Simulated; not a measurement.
# Rh₂Si: crystal structure

Rh₂Si (space group Pnma, No. 62), a = 5.409 Å, b = 3.917 Å and c = 7.371 Å. This is the relaxed structure, by r²SCAN with rVV10 dispersion.

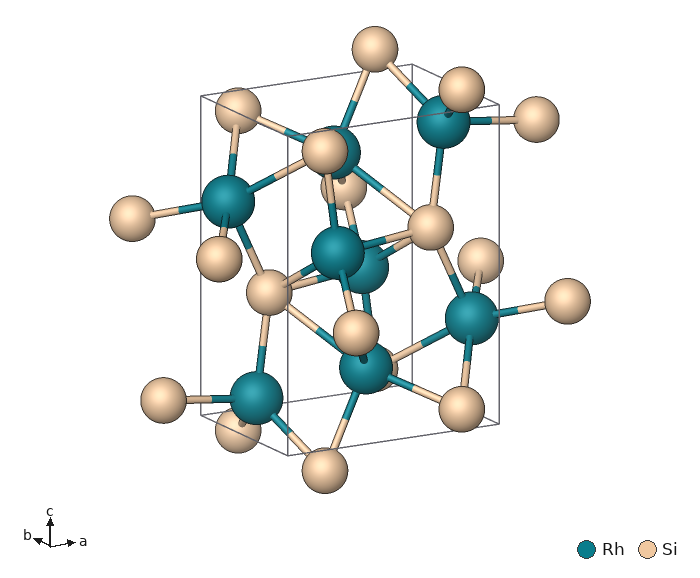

Thin lines mark the conventional cell. Atoms beyond the cell are drawn where they complete the neighbours of those inside.

Of the 8 Rh atoms in the cell, 4 have five Si neighbours, three at 2.47 Å and two at 2.79 Å, at the corners of a distorted square pyramid. The other 4 have four Si neighbours, 2.39–2.43 Å away. Each Si is bound to nine Rh. Taken together, the bonds run through the whole crystal in three dimensions.

With 4 formula units in a cell of 156.2 Å³ the density is 9.95 g/cm³. Whether Rh₂Si takes this structure at room conditions isn't tested here.

Cost of the run (cell relaxation, r2SCAN+rVV10, SiRh2, 12 atoms, k-mesh 6×8×4, cutoff 500 eV): 3.7 min of wall time on 4 threads of Arm Neoverse V1, shared host.
